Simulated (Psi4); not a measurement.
# BLYP/def2-TZVPPD run of NH3 (ammonia)

Aim: the vertical singlet–triplet gap of NH3 (ammonia) at BLYP/def2-TZVPPD, from 2 runs. 

Program for the calculation: Psi4 1.11.

**What was measured.**

From NIST CCCBDB, for the gas: dipole moment 1.47 D.

The results are compared with them further down.

## (1) The system as given

The species is NH3 (4 atoms), meant as a singlet with charge 0. As SMILES, `N`. Geometry: relaxed at PBE0-D4/def2-TZVP.

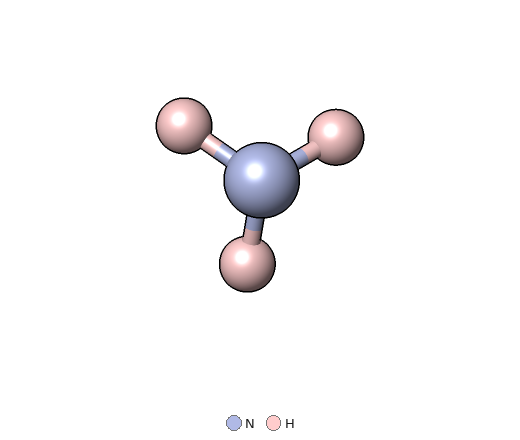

The structure, seen from a chosen angle (nitrogen light blue, hydrogen pink).

## (2) Energy and forces at BLYP/def2-TZVPPD

h3n.xyz reads:

```xyz
4
H3N
N     -0.069910     0.249470     0.110930
H      0.490470    -0.301820     0.749180
H     -0.887480    -0.301940    -0.118910
H      0.466920     0.354280    -0.741200
```

job.py reads:

```python
import psi4

psi4.set_memory('2200 MB')
psi4.set_num_threads(1)
psi4.core.set_output_file('output.dat', False)

with open('h3n.xyz') as f:
    atoms = ''.join(f.readlines()[2:])
mol = psi4.geometry('0 1\n' + atoms + 'symmetry c1')

psi4.set_options({
    'basis': 'def2-TZVPPD',
    'puream': True,
    'e_convergence': 1e-09,
    'd_convergence': 1e-08,
    'scf_type': 'pk',
    'dft_radial_points': 99,
    'dft_spherical_points': 590,
})

energy_value, wavefunction = psi4.gradient('blyp', molecule=mol, return_wfn=True)
psi4.oeprop(wavefunction, 'WIBERG_LOWDIN_INDICES', 'DIPOLE', 'MAYER_INDICES', title='BLYP')
print('gradient / Eh bohr^-1')
print(energy_value.np.round(6))
print(f'energy = {wavefunction.energy():.10f} Eh')
```

The run is started by

```
$ python job.py
```

output.dat:

```text
[...]
  Running in c1 symmetry.
[...]
  Nuclear repulsion =   11.949539011427511
[...]
  Multiplicity = 1
[...]
  Nalpha       = 5
  Nbeta        = 5
[...]
    Number of basis functions: 88
[...]
   @RKS iter   1:   -56.19512646152624   -1.53502e-02   1.09353e-02 DIIS/ADIIS
[...]
   @RKS iter   9:   -56.56329128402086   -7.02016e-12   7.38844e-09 DIIS
[...]
    Orbital Energies [Eh]
    ---------------------
    Doubly Occupied:
       1A    -13.986124     2A     -0.771888     3A     -0.412633
       4A     -0.412629     5A     -0.222302
[...]
  @RKS Final Energy:   -56.56329128402086
   => Energetics <=
    Nuclear Repulsion Energy =             11.9495390114275111
    One-Electron Energy =                 -99.6599550583138125
    Two-Electron Energy =                  39.1500306849986828
    DFT Exchange-Correlation Energy =      -8.0029059221332339
    Empirical Dispersion Energy =           0.0000000000000000
    VV10 Nonlocal Energy =                  0.0000000000000000
    Total Energy =                        -56.5632912840208633
[...]
  -Total Gradient:
     Atom            X                  Y                   Z
    ------   -----------------  -----------------  -----------------
       1        0.001933872643    -0.006911067708    -0.003075915487
       2       -0.003878446426     0.003818025013    -0.004420664595
       3        0.005664136666     0.003820864714     0.001591001411
       4       -0.003719515382    -0.000727706346     0.005905625565
[...]
 Multipole Moments:
 ------------------------------------------------------------------------------------
     Multipole            Electronic (a.u.)      Nuclear  (a.u.)        Total (a.u.)
 ------------------------------------------------------------------------------------
 L = 1.  Multiply by 2.5417464519 to convert [e a0] to [Debye]
 Dipole X            :         -0.0735625            0.2156503            0.1420877
 Dipole Y            :          0.2624890           -0.7695439           -0.5070548
 Dipole Z            :          0.1167188           -0.3421840           -0.2254652
 Magnitude           :                                                    0.5728247
[...]
```

The script printed:

```text
gradient / Eh bohr^-1
[[ 0.001934 -0.006911 -0.003076]
 [-0.003878  0.003818 -0.004421]
 [ 0.005664  0.003821  0.001591]
 [-0.00372  -0.000728  0.005906]]
energy = -56.5632912840 Eh
```

Wall time 22 s (1 thread of Intel Xeon at 2.50GHz (Skylake/Cascade Lake), shared host); peak memory 0.9 GiB.

## (3) The triplet: a single-point energy at UBLYP/def2-TZVPPD

job.in reads:

```
memory 2.2 GB

molecule system {
  0 3
  N
  H 1 R2
  H 1 R3 2 A3
  H 1 R4 3 A4 2 D4

  R2 = 1.012576
  R3 = 1.012571
  A3 = 107.06361
  R4 = 1.01257
  A4 = 107.06239
  D4 = 114.53498
  units angstrom
  symmetry c1
  no_reorient
  no_com
}

set basis def2-TZVPPD
set reference uks
set puream true
set e_convergence 1e-09
set d_convergence 1e-08
set scf_type pk
set dft_radial_points 99
set dft_spherical_points 590
set maxiter 100

e, wfn = energy("blyp", return_wfn=True)
oeprop(wfn, "MAYER_INDICES", "QUADRUPOLE", "LOWDIN_CHARGES")
print_variables()
```

The run is started by

```
$ psi4 -i job.in -o job.out -n 1
```

job.out:

```text
[...]
  Running in c1 symmetry.
[...]
  Nuclear repulsion =   11.949536131192712
[...]
  Multiplicity = 3
[...]
  Nalpha       = 6
  Nbeta        = 4
[...]
    Number of basis functions: 88
[...]
   @UKS iter   1:   -56.20992561742224   -3.01494e-02   6.28958e-03 ADIIS/DIIS
[...]
   @UKS iter   9:   -56.33352526410741   -2.44427e-11   5.15192e-09 DIIS
[...]
   @S^2 Observed:                2.001575090E+00
[...]
    Orbital Energies [Eh]
    ---------------------
    Alpha Occupied:
       1A    -14.180698     2A     -0.934151     3A     -0.552353
       4A     -0.552349     5A     -0.444964     6A     -0.078443
    Alpha Virtual:
       7A     -0.003788     8A     -0.003788     9A      0.044869
      10A      0.065187    11A      0.065188    12A      0.098836
      13A      0.112110    14A      0.112111    15A      0.175854
      16A      0.207107    17A      0.207108    18A      0.241323
      19A      0.293810    20A      0.293810    21A      0.320963
      22A      0.360291    23A      0.360292    24A      0.446743
      25A      0.462039    26A      0.517570    27A      0.517573
[...]
  @UKS Final Energy:   -56.33352526410741
   => Energetics <=
    Nuclear Repulsion Energy =             11.9495361311927120
    One-Electron Energy =                 -98.0494510376737480
    Two-Electron Energy =                  37.6392117226860279
    DFT Exchange-Correlation Energy =      -7.8728220803124067
    Empirical Dispersion Energy =           0.0000000000000000
    VV10 Nonlocal Energy =                  0.0000000000000000
    Total Energy =                        -56.3335252641074078
[...]
 Multipole Moments:
 ------------------------------------------------------------------------------------
     Multipole            Electronic (a.u.)      Nuclear  (a.u.)        Total (a.u.)
 ------------------------------------------------------------------------------------
 L = 1.  Multiply by 2.5417464519 to convert [e a0] to [Debye]
 Dipole X            :          0.8493093           -0.6790929            0.1702163
 Dipole Y            :         -0.5459084            0.4365026           -0.1094058
 Dipole Z            :         -0.4035084            0.3226318           -0.0808766
 Magnitude           :                                                    0.2179088
 L = 2.  Multiply by 1.3450342976 to convert [e a0^2] to [Debye ang]
 Quadrupole XX       :        -12.2215305            2.5383989           -9.6831316
 Quadrupole XY       :         -1.5350901            1.4124253           -0.1226648
[...]
```

Wall time 23 s (1 thread of Intel Xeon at 2.50GHz (Skylake/Cascade Lake), shared host); peak memory 0.9 GiB.

## (4) What came out

At BLYP/def2-TZVPPD:

| quantity | value |
| --- | --- |
| singlet: total energy | -56.56329 Eh |
| singlet: dipole moment | 1.46 D |
| singlet: HOMO energy | -6.05 eV |
| singlet: LUMO energy | -0.43 eV |
| singlet: HOMO–LUMO gap | 5.62 eV |
| singlet: largest force on an atom | 0.402 eV/Å |
| triplet: total energy | -56.33353 Eh |
| triplet: dipole moment | 0.55 D |
| triplet: HOMO energy (highest over α and β) | -2.13 eV |
| triplet: ⟨S²⟩ | 2.002 |
| vertical energy of the triplet above the singlet | 6.252 eV |

In words: At this shape the triplet lies 6.25 eV (144 kcal/mol) above the singlet. The largest force (singlet) is 0.40 eV/Å: the shape isn't a stationary point for this species at this level. At BLYP/def2-TZVPPD: The measured dipole moment is 1.47 D (NIST CCCBDB); the computed value is 0.01 D (1.0 %) too low.
